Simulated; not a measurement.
# V_Li-H2 (+2) in a 54-atom cell of LiF (Fm-3m)

Wanted: the geometry of V_Li-H2 at charge +2 in LiF (Fm-3m), and the states that it brings. We take a cell of 54 host atoms with 1 Li taken out and 2 H put in.

Method: plane-wave PAW DFT, PBEsol; relaxation and single points of a defect supercell at fixed charge in a uniform background.

## 1. The starting structure

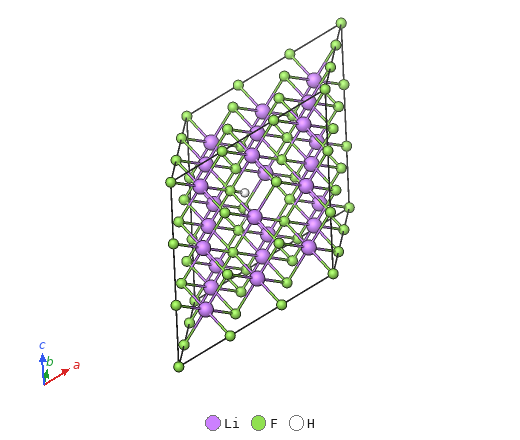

The cell as given, slightly off an axis (lithium purple, fluorine green, hydrogen white). Bonds to atoms that aren't drawn are left out. Some periodic images of atoms are drawn too.

The cell holds 55 atoms: 26 Li, 27 F and 2 H. Cell: a = 8.499 Å, b = 8.499 Å, c = 8.499 Å, α = 60.0°, β = 60.0°, γ = 60.0°. It derives from LiF (space group Fm-3m). Nearest the centre at fractional (0.667, 0.667, 0.333): H54 at 1.02 Å, H55 at 1.02 Å, F28 at 2.00 Å, F32 at 2.00 Å, F44 at 2.00 Å, F34 at 2.00 Å, F46 at 2.00 Å, F50 at 2.00 Å. The cell carries charge +2.

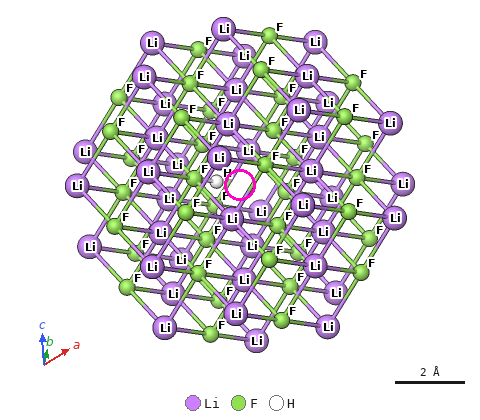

The atoms within 5 Å of the centre. A ring marks the centre wherever it is empty.

Known beforehand: the electronic dielectric constant, 2.09, and the static one, 9.46, from a response run on this crystal (DFPT, PBEsol) at that run's own cell.

The cell's shortest repeat is 8.5 Å.

The total moment is held at 1 μB.

## 2. Relaxation, PBEsol

Each atom starts 0.05 Å or so off its site in a random direction: a symmetric start keeps its symmetry, and would miss off-centre moves and Jahn–Teller distortions. Forces are taken at one point at (¼, ¼, ¼). The cell holds 2 electrons fewer than the neutral one, with a uniform background that keeps it neutral on the whole. The electron count is odd, so at least one spin is unpaired; this run locks the moment at 1 μB.

qp2_M1.relax/input.yaml

```yaml
crystal:
  lattice:
    - [0.0, 6.00988155, 6.00988155]
    - [6.00988155, 0.0, 6.00988155]
    - [6.00988155, 6.00988155, 0.0]
  atoms:
    - { symbol: Li, position: [0.0, 0.0, 0.0] }
    - { symbol: F, position: [0.16666667, 0.16666667, 0.16666667] }
    - { symbol: Li, position: [0.0, 0.0, 0.33333333] }
    - { symbol: F, position: [0.16666667, 0.16666667, 0.5] }
    - { symbol: Li, position: [0.0, 0.0, 0.66666667] }
    - { symbol: F, position: [0.16666667, 0.16666667, 0.83333333] }
    - { symbol: Li, position: [0.0, 0.33333333, 0.0] }
    - { symbol: F, position: [0.16666667, 0.5, 0.16666667] }
    - { symbol: Li, position: [0.0, 0.33333333, 0.33333333] }
    - { symbol: F, position: [0.16666667, 0.5, 0.5] }
    - { symbol: Li, position: [0.0, 0.33333333, 0.66666667] }
    - { symbol: F, position: [0.16666667, 0.5, 0.83333333] }
    - { symbol: Li, position: [0.0, 0.66666667, 0.0] }
    - { symbol: F, position: [0.16666667, 0.83333333, 0.16666667] }
    - { symbol: Li, position: [0.0, 0.66666667, 0.33333333] }
    - { symbol: F, position: [0.16666667, 0.83333333, 0.5] }
    - { symbol: Li, position: [0.0, 0.66666667, 0.66666667] }
    - { symbol: F, position: [0.16666667, 0.83333333, 0.83333333] }
    - { symbol: Li, position: [0.33333333, 0.0, 0.0] }
    - { symbol: F, position: [0.5, 0.16666667, 0.16666667] }
    - { symbol: Li, position: [0.33333333, 0.0, 0.33333333] }
    - { symbol: F, position: [0.5, 0.16666667, 0.5] }
    - { symbol: Li, position: [0.33333333, 0.0, 0.66666667] }
    - { symbol: F, position: [0.5, 0.16666667, 0.83333333] }
    - { symbol: Li, position: [0.33333333, 0.33333333, 0.0] }
    - { symbol: F, position: [0.5, 0.5, 0.16666667] }
    - { symbol: Li, position: [0.33333333, 0.33333333, 0.33333333] }
    - { symbol: F, position: [0.5, 0.5, 0.5] }
    - { symbol: Li, position: [0.33333333, 0.33333333, 0.66666667] }
    - { symbol: F, position: [0.5, 0.5, 0.83333333] }
    - { symbol: Li, position: [0.33333333, 0.66666667, 0.0] }
    - { symbol: F, position: [0.5, 0.83333333, 0.16666667] }
    - { symbol: Li, position: [0.33333333, 0.66666667, 0.33333333] }
    - { symbol: F, position: [0.5, 0.83333333, 0.5] }
    - { symbol: Li, position: [0.33333333, 0.66666667, 0.66666667] }
    - { symbol: F, position: [0.5, 0.83333333, 0.83333333] }
    - { symbol: Li, position: [0.66666667, 0.0, 0.0] }
    - { symbol: F, position: [0.83333333, 0.16666667, 0.16666667] }
    - { symbol: Li, position: [0.66666667, 0.0, 0.33333333] }
    - { symbol: F, position: [0.83333333, 0.16666667, 0.5] }
    - { symbol: Li, position: [0.66666667, 0.0, 0.66666667] }
    - { symbol: F, position: [0.83333333, 0.16666667, 0.83333333] }
    - { symbol: Li, position: [0.66666667, 0.33333333, 0.0] }
    - { symbol: F, position: [0.83333333, 0.5, 0.16666667] }
    - { symbol: Li, position: [0.66666667, 0.33333333, 0.33333333] }
    - { symbol: F, position: [0.83333333, 0.5, 0.5] }
    - { symbol: Li, position: [0.66666667, 0.33333333, 0.66666667] }
    - { symbol: F, position: [0.83333333, 0.5, 0.83333333] }
    - { symbol: Li, position: [0.66666667, 0.66666667, 0.0] }
    - { symbol: F, position: [0.83333333, 0.83333333, 0.16666667] }
    - { symbol: F, position: [0.83333333, 0.83333333, 0.5] }
    - { symbol: Li, position: [0.66666667, 0.66666667, 0.66666667] }
    - { symbol: F, position: [0.83333333, 0.83333333, 0.83333333] }
    - { symbol: H, position: [0.581631, 0.581631, 0.418369] }
    - { symbol: H, position: [0.581631, 0.751703, 0.248297] }
  host:
    repeats: [3, 3, 3]
    atoms:
      - { symbol: Li, position: [0.0, 0.0, 0.0] }
      - { symbol: F, position: [0.5, 0.5, 0.5] }
total_charge: 2
basis:
  ecutwfc: 420
  xc_grid: 2
hamiltonian:
  xc: pbesol
  pseudopotentials: { kind: paw, paw: { folder: soft_1 }, xc_functional: pbe }
kpoints:
  mp_grid: { grid: [1, 1, 1], shift: [0.25, 0.25, 0.25] }
magnetization:
  spin_polarized: true
  initial_magnetization: 1
  spin_locking: { lock_magnetization: hard }
scf:
  occupations: { method: fixed }
  max_iter: 100
output:
  forces: true
  charged_corrections:
    epsilon: 2.09
    static_epsilon: 9.46
    defect_position: [0.666667, 0.666667, 0.333333]
relax:
  f_tol: 0.02
  max_steps: 80
  random_displacement: { amplitude: 0.05, seed: 6520 }
checkpoint:
  write: "../qp2_M1.relax.run"
  compress: false
  write_wavefunctions: true
  write_every: 100000
```

The run is started by

```
> dft run input.yaml --threads 4 --pin off --max-ram 7536MiB --backend cpu --events-out ev --progress --plain --runs-dir out
```

Numbers of over 12 decimals in the logs are rounded to 6 here.

The program printed:

```text
[... repeated set-up lines and file paths are left out, and long positions are rounded to six places ...]
Engine: dft, aarch64-unknown-linux-gnu
Pseudopotentials: kind: paw
Pseudopotential: Li, paw, valence charge 3, recommended cutoff 420 eV (normal), soft_1/Li.paw
Pseudopotential: F, paw, valence charge 7, recommended cutoff 420 eV (normal), soft_1/F.paw
Pseudopotential: H, paw, valence charge 1, recommended cutoff 420 eV (normal), soft_1/H.paw
Functional definition: PBEsol
  exchange = pbesol_x
  correlation = pbesol_c
Crystal: 55 atoms, lattice volume = 434.138 Å³
Basis set: ecut = 420 eV, 8441 PW (Γ), exchange–correlation on 120×120×120 points (8 copies of the dense FFT grid, shifted against one another)
Bands: 189, of which v1, the nominal top of the filled ones, is band 134 counted from 1 (133 counted from 0)
Symmetry: 1 space group operations
k-points: 1
Non-local potential: Li, projectors of the file, l = 0: 3, l = 1: 2, l = 2: 1
Non-local potential: F, projectors of the file, l = 0: 2, l = 1: 2, l = 2: 1
Non-local potential: H, projectors of the file, l = 0: 2, l = 1: 1
PAW form: soft (Blöchl's): semilocal exchange-correlation on the pseudo side does not see the compensation charge
PAW frozen core: F, regenerated for the run's functional, and the local potential with it (the file was generated under x = pbe(κ = 0.804, μ = 0.219515), c = pbe(β = 0.066725))
PAW one-centre angular grid: Li, 110 points (default); XC on 64 Gauss nodes
PAW one-centre angular grid: F, 110 points (default); XC on 64 Gauss nodes
PAW one-centre angular grid: H, 110 points (default); XC on 64 Gauss nodes
Initial density: superposition of atomic densities (chi_scale 0.1, normalization cell, long waves kept (reshape's long-wave potential 0.18 eV rms))
Starting moments: Σ|m| = 1 μB on 55 of 55 sites
Initial wavefunctions: pseudopotential atomic-orbital guess
Functional: x = pbesol(κ = 0.804, μ = 0.123457), c = pbesol(β = 0.046)
SCF iter   1: F=—  HF=-27006.266897 eV  |F-HF|=—  |Δ(HF+E_count)|=         —  Δρ=4.52e-2 (↑3.11e-2 ↓4.52e-2)  dr2=2.20e1  dr2_m=9.02e-1  M=1.000 μB ∫|m|=1.042 μB  β_m=0.30  ethr=3.10e-3  ⟨swp⟩=5.0  Hψ=1143  notcnv=0  defer=103
preconditioner: auto → Resta (q_TF=auto, 2.516 Å⁻¹)  ε∞=2.7  [insulator: Δε(μ)=0.111 eV  Ē_g=19.875 eV  n_scr=112 (ndim 8)  ℏωp=26.1 eV  f_vac=0.000  ε∞_Penn≈2.7]
spin=Collinear: Resta preconditioning applied to the charge; magnetization (m = ρ↑ − ρ↓) channel mixes plain (no charge-response kernel on spin).
SCF iter   2: F=—  HF=-27005.316030 eV  |F-HF|=—  |Δ(HF+E_count)|=   9.51e-1  Δρ=3.64e-2 (↑2.36e-2 ↓3.64e-2)  dr2=1.30e1  dr2_m=6.65e-1  M=1.000 μB ∫|m|=1.060 μB  β_m=0.45  ethr=3.10e-3  ⟨swp⟩=2.0  Hψ=504  notcnv=0  defer=107
SCF iter   3: F=—  HF=-27005.358788 eV  |F-HF|=—  |Δ(HF+E_count)|=   4.28e-2  Δρ=3.37e-2 (↑1.63e-2 ↓3.37e-2)  dr2=8.45e0  dr2_m=6.51e-1  M=1.000 μB ∫|m|=1.074 μB  β_m=0.48  ethr=3.10e-3  ⟨swp⟩=2.0  Hψ=587  notcnv=0  defer=105
SCF iter   4: F=—  HF=-27004.619706 eV  |F-HF|=—  |Δ(HF+E_count)|=   7.39e-1  Δρ=2.06e-2 (↑5.25e-3 ↓2.06e-2)  dr2=1.71e0  dr2_m=4.71e-1  M=1.000 μB ∫|m|=1.143 μB  β_m=0.61  ethr=3.10e-3  ⟨swp⟩=2.0  Hψ=586  notcnv=0  defer=107
SCF iter   5: F=—  HF=-27004.834017 eV  |F-HF|=—  |Δ(HF+E_count)|=   2.14e-1  Δρ=2.08e-2 (↑7.51e-3 ↓2.08e-2)  dr2=2.33e0  dr2_m=2.78e-1  M=1.000 μB ∫|m|=1.125 μB  β_m=0.50  ethr=6.39e-4  ⟨swp⟩=3.0  Hψ=533  notcnv=0  defer=107
SCF iter   6: F=—  HF=-27004.514408 eV  |F-HF|=—  |Δ(HF+E_count)|=   3.20e-1  Δρ=1.18e-2 (↑2.43e-3 ↓1.18e-2)  dr2=5.80e-1  dr2_m=1.54e-1  M=1.000 μB ∫|m|=1.118 μB  β_m=0.65  ethr=6.39e-4  ⟨swp⟩=2.0  Hψ=449  notcnv=0  defer=107
SCF iter   7: F=—  HF=-27004.560869 eV  |F-HF|=—  |Δ(HF+E_count)|=   4.65e-2  Δρ=1.42e-2 (↑3.25e-3 ↓1.42e-2)  dr2=1.06e0  dr2_m=1.55e-1  M=1.000 μB ∫|m|=1.114 μB  β_m=0.49  ethr=2.17e-4  ⟨swp⟩=3.0  Hψ=542  notcnv=0  defer=107
SCF iter   8: F=—  HF=-27004.495729 eV  |F-HF|=—  |Δ(HF+E_count)|=   6.51e-2  Δρ=8.98e-3 (↑1.29e-3 ↓8.98e-3)  dr2=3.46e-1  dr2_m=7.68e-2  M=1.000 μB ∫|m|=1.106 μB  β_m=0.41  ethr=2.17e-4  ⟨swp⟩=2.0  Hψ=397  notcnv=0  defer=107
SCF iter   9: F=—  HF=-27004.479867 eV  |F-HF|=—  |Δ(HF+E_count)|=   1.59e-2  Δρ=7.81e-3 (↑9.42e-4 ↓7.81e-3)  dr2=2.55e-1  dr2_m=5.90e-2  M=1.000 μB ∫|m|=1.098 μB  β_m=0.40  ethr=1.29e-4  ⟨swp⟩=1.5  Hψ=281  notcnv=0  defer=107
SCF iter  10: F=—  HF=-27004.470872 eV  |F-HF|=—  |Δ(HF+E_count)|=   8.99e-3  Δρ=4.54e-3 (↑5.98e-4 ↓4.54e-3)  dr2=7.98e-2  dr2_m=1.91e-2  M=1.000 μB ∫|m|=1.095 μB  β_m=0.38  ethr=9.55e-5  ⟨swp⟩=2.0  Hψ=282  notcnv=0  defer=107
SCF iter  11: F=—  HF=-27004.468055 eV  |F-HF|=—  |Δ(HF+E_count)|=   2.82e-3  Δρ=2.81e-3 (↑5.00e-4 ↓2.81e-3)  dr2=3.09e-2  dr2_m=7.56e-3  M=1.000 μB ∫|m|=1.095 μB  β_m=0.32  ethr=2.99e-5  ⟨swp⟩=2.0  Hψ=284  notcnv=0  defer=107
SCF iter  12: F=—  HF=-27004.466087 eV  |F-HF|=—  |Δ(HF+E_count)|=   1.97e-3  Δρ=1.07e-3 (↑3.12e-4 ↓1.07e-3)  dr2=3.64e-3  dr2_m=1.26e-3  M=1.000 μB ∫|m|=1.094 μB  β_m=0.50  ethr=1.16e-5  ⟨swp⟩=1.5  Hψ=281  notcnv=0  defer=107
SCF iter  13: F=—  HF=-27004.466902 eV  |F-HF|=—  |Δ(HF+E_count)|=   8.15e-4  Δρ=1.07e-3 (↑2.99e-4 ↓1.07e-3)  dr2=5.09e-3  dr2_m=8.17e-4  M=1.000 μB ∫|m|=1.094 μB  β_m=0.40  ethr=1.36e-6  ⟨swp⟩=2.0  Hψ=562  notcnv=0  defer=107
[...]
relax step   2: F+E_penalty+E_count = -27005.64113315 eV  Δ(F+E_penalty+E_count) = -1.175e0 eV  max|allowed force component| = 1.718e0 eV/Å  Δτ_max = 0.1949 Å  (14 SCF iters, dr2 threshold 1.00e-4 eV, accepted)
relax step   3: F+E_penalty+E_count = -27006.49980152 eV  Δ(F+E_penalty+E_count) = -8.587e-1 eV  max|allowed force component| = 8.901e-1 eV/Å  Δτ_max = 0.2000 Å  (14 SCF iters, dr2 threshold 1.00e-4 eV, accepted)
relax step   4: F+E_penalty+E_count = -27006.87006453 eV  Δ(F+E_penalty+E_count) = -3.703e-1 eV  max|allowed force component| = 7.096e-1 eV/Å  Δτ_max = 0.2000 Å  (13 SCF iters, dr2 threshold 1.00e-4 eV, accepted)
relax step   5: F+E_penalty+E_count = -27007.05571483 eV  Δ(F+E_penalty+E_count) = -1.857e-1 eV  max|allowed force component| = 1.841e-1 eV/Å  Δτ_max = 0.1966 Å  (16 SCF iters, dr2 threshold 1.00e-4 eV, accepted)
relax step   6: F+E_penalty+E_count = -27007.11912953 eV  Δ(F+E_penalty+E_count) = -6.341e-2 eV  max|allowed force component| = 6.411e-2 eV/Å  Δτ_max = 0.0826 Å  (19 SCF iters, dr2 threshold 2.28e-6 eV, accepted)
[...]
relax step   7: F+E_penalty+E_count = -27007.12088943 eV  Δ(F+E_penalty+E_count) = -1.760e-3 eV  max|allowed force component| = 5.786e-3 eV/Å  Δτ_max = 0.0133 Å  (16 SCF iters, accepted)
NSCF: frozen V_eff on 1 k-points
the band table was solved once a step of the walk had ended and its energy, with any forces and stress, was formed, with the checks that follow a solve (1778 applications of the Hamiltonian). They found nothing against the state; [...]
SCF converged after 16 iterations
Stability checked in part: among states of this total moment the steps that led to this state did not find it unstable. No probe was made; neither looks for a lower state of another moment (fixed_total_moment; see scf.lower_state_search)
Magnetization: 1.0000 μB (134.0000 up, 133.0000 down)
Absolute magnetization: 1.0916 μB (∫|ρ↑−ρ↓|, with the PAW one-centre terms)
Spin contamination: 0.0004 ħ² per cell (⟨S²⟩ above its minimum at these occupations)
Per-site moments (μB) at R_I (Å): [(-0.00026934, 0.803718), (0.040052, 0.803762), (-0.000256582, 0.819337), [... 52 left out ...]
Free energy (F): -27007.120889 eV
Harris-Foulkes:  -27007.120889 eV  (|F-HF|=2.55e-11)
Internal energy: -27007.120889 eV  (E = F + TS)
E sigma→0 (E₀):  -27007.120889 eV
Fermi energy:    0.890359 (↑ 0.852617, ↓ 0.890359) eV
--- Per-component energies (eV) ---
  E_band       = -3119.247128
  E_kinetic    = 5804.223056
  E_local      = -17542.373962  (includes V_loc(G=0)·N_el)
  E_nonlocal   = 1857.986119
  E_hartree    = 6066.471231
  E_xc         = -2306.561529
  E_vxc        = -2979.408202  (∫ρ·V_xc dr)
  E_paw        = -5938.636940  (= ΣΔE_a)
  E_vpaw       = -2392.641315  (= ΣTr[D̂ρ^β])
  E_aug_tail   = 0.024776  (compensation charges beyond the density's cutoff)
  E_ewald      = -14949.399592
  E_core_change = 1.145952  (= ΣΔE_core)
  E_smearing   = -0.000000  (= −TS)
  E_closure    = 0.000000  (closes the sum)
  E_deformation_potential = 31.096096  (in the stress; not in F)
  Σ components = -27007.120889   (vs F -27007.120889, Δ=0.00e0)
--- Forces (eV/Å), atoms counted from 1 ---
  atom   1  Li    -0.00076644    -0.00270189     0.00333037
  atom   2  F      0.00188201     0.00000520    -0.00053836
  [... 25 atoms left out ...]
  atom  28  F     -0.00111335    -0.00122899     0.00033419
  [... 3 atoms left out ...]
  atom  32  F     -0.00099184    -0.00089576    -0.00299375
  [... 1 atom left out ...]
  atom  34  F      0.00305285     0.00367795    -0.00034785
  atom  35  Li    -0.00049819     0.00202088    -0.00105833
  [... 8 atoms left out ...]
  atom  44  F     -0.00329340    -0.00029426    -0.00196232
  [... 1 atom left out ...]
  atom  46  F      0.00038398     0.00067841     0.00141912
  [... 3 atoms left out ...]
  atom  50  F      0.00010150     0.00348268     0.00210937
  [... 1 atom left out ...]
  atom  52  Li    -0.00011172    -0.00086101    -0.00275069
  [... 1 atom left out ...]
  atom  54  H     -0.00111322     0.00047782    -0.00172413
  atom  55  H     -0.00069310    -0.00185405    -0.00017610
  max |Σ_I F_I| component: 6.87e-6 eV/Å
--- Charged-cell corrections in eV (Makov–Payne, q = +2.000 e, ε = 9.460) ---
  F (periodic)     = -27007.120889  (uncorrected; the corrections below are reported, never added to it)
  E_corr1          = +1.161237  (monopole, q²α_M/2εL)
  F Makov-Payne    = -27005.959652  (F + E_corr1; no measured alignment; for a localised charge, not one spread in a band: unchecked)
  no potential alignment in this run, which stands beside a crystal: run the host's input off dft write-host-input, and read the two finished runs by dft place-levels (neither reads a slab, a wire or a sheet, whose cell leaves a vacuum)
--- Band table (eV) ---
  k-point 0 ↑: bands = ["-39.3594", "-39.3506", "-39.3324", "-39.2888", [... 181 left out ...] "18.2882", "18.4420", "18.4538", "18.6434"]
  k-point 0 ↓: bands = ["-39.3603", "-39.3515", "-39.3327", "-39.2890", [... 181 left out ...] "18.2950", "18.4449", "18.4559", "18.6453"]
--- Relaxed structure (7 steps of the walk, 7 accepted, 0 SCFs on fresh bases) ---
  F+E_penalty+E_count = -27007.12088943 eV   max|allowed force component| = 5.786e-3 eV/Å
  atoms:
    - { symbol: Li, position: [-0.001844, 0.006030, -0.005445] }
    - { symbol: F, position: [0.171428, 0.158680, 0.165542] }
    [... 25 atoms left out ...]
    - { symbol: F, position: [0.528666, 0.509760, 0.490642] }
    [... 3 atoms left out ...]
    - { symbol: F, position: [0.528683, 0.825182, 0.175188] }
    [... 1 atom left out ...]
    - { symbol: F, position: [0.480931, 0.849955, 0.515228] }
    - { symbol: Li, position: [0.328057, 0.676771, 0.670426] }
    [... 8 atoms left out ...]
    - { symbol: F, position: [0.846070, 0.485168, 0.150611] }
    [... 1 atom left out ...]
    - { symbol: F, position: [0.798286, 0.509925, 0.490785] }
    [... 3 atoms left out ...]
    - { symbol: F, position: [0.798297, 0.825311, 0.175340] }
    [... 1 atom left out ...]
    - { symbol: Li, position: [0.651820, 0.676664, 0.670757] }
    [... 1 atom left out ...]
    - { symbol: H, position: [0.663423, 0.533587, 0.467022] }
    - { symbol: H, position: [0.663470, 0.801553, 0.199000] }
```

The job ended after 88 s (4 threads of Arm Neoverse V1, shared host; peak memory 1.2 GiB).

The steps of the relaxation:

| step | energy less that of the first step (eV) | largest force component (eV/Å) |
| --- | --- | --- |
| 1 | 0.0000 | 2.1885 |
| 2 | -1.1748 | 1.7184 |
| 3 | -2.0335 | 0.8901 |
| 4 | -2.4037 | 0.7096 |
| 5 | -2.5894 | 0.1841 |
| 6 | -2.6528 | 0.0641 |
| 7 | -2.6546 | 0.0058 |

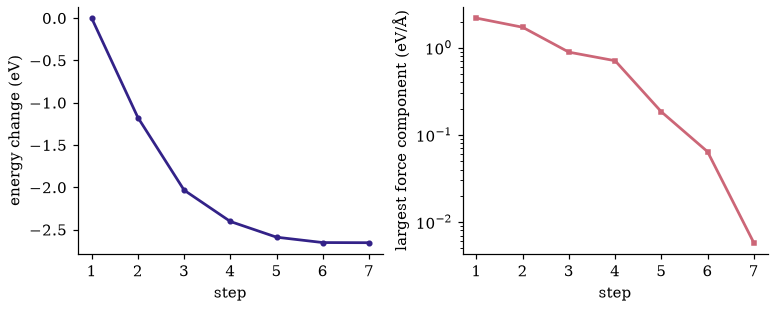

Energy and largest force along the relaxation.

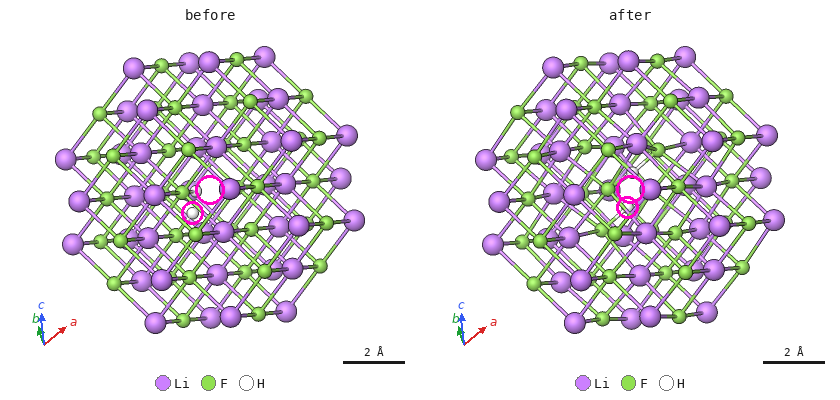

Before and after: the atoms that start within 5 Å of the centre. H55, which moves most, is ringed if it is among them. A ring with no atom in it marks the empty centre.

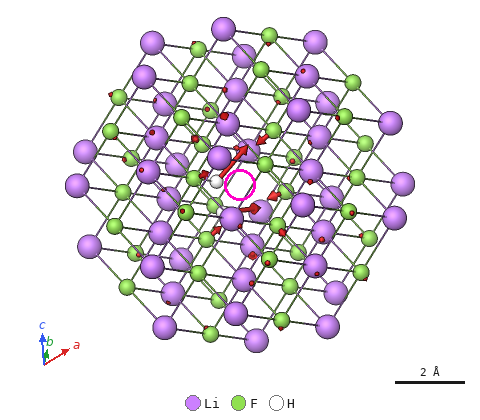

Displacements in the relaxation from the typed sites near the centre, exaggerated, the mean shift taken out; the longest in the cell stands for 0.81 Å. A ring marks the centre wherever it is empty.

The atoms that moved most (Å, from the sites as typed, ahead of the random displacement, the mean shift of all atoms taken out):

| atom | dx | dy | dz | length |
| --- | --- | --- | --- | --- |
| H55 | 0.001 | 0.197 | 0.787 | 0.812 |
| H54 | 0.001 | 0.786 | 0.199 | 0.811 |
| F46 | 0.001 | -0.264 | -0.155 | 0.306 |
| F50 | 0.001 | -0.157 | -0.263 | 0.306 |
| F28 | 0.000 | 0.118 | 0.227 | 0.256 |
| F32 | -0.001 | 0.225 | 0.119 | 0.255 |
| Li37 | 0.000 | -0.160 | 0.123 | 0.202 |
| Li47 | 0.000 | 0.122 | -0.158 | 0.200 |

The largest force component ends at 0.0058 eV/Å, within the tolerance of 0.02 eV/Å. The energy fell by 2.65 eV, counted from the randomly displaced start.

The atoms nearest to the centre after the run:

| atom | distance (Å) |
| --- | --- |
| H54 | 1.134 |
| H55 | 1.144 |
| F46 | 1.744 |
| F50 | 1.752 |
| F28 | 1.776 |
| F32 | 1.784 |
| F44 | 2.189 |
| F34 | 2.195 |

Neighbours of the added atoms: H54: F28 1.16, F46 1.16, Li47 1.89 Å; H55: F50 1.16, F32 1.16, Li37 1.89 Å.

Among the atoms that came to bonding distance: F46–H54 1.16 Å (from 2.25); F50–H55 1.16 Å (from 2.25).

(Part 1 of 2 ends here.)

[Logs are printed without paths, hosts, clocks, repeated set-up lines and the standing remarks that a program may print on its own settings, such as how far it seeks lower states.]

[Hosts, paths, dates, database ids (printed as entryN), source tags and the programs' standing remarks are cut or masked in the printed files.]

[A defect's name tells the site on which it was built; relaxed atoms can leave that site.]

[For some hosts the program warned that the k-mesh of the response run may be too coarse for force constants and the static dielectric constant; such warnings are not shown here.]
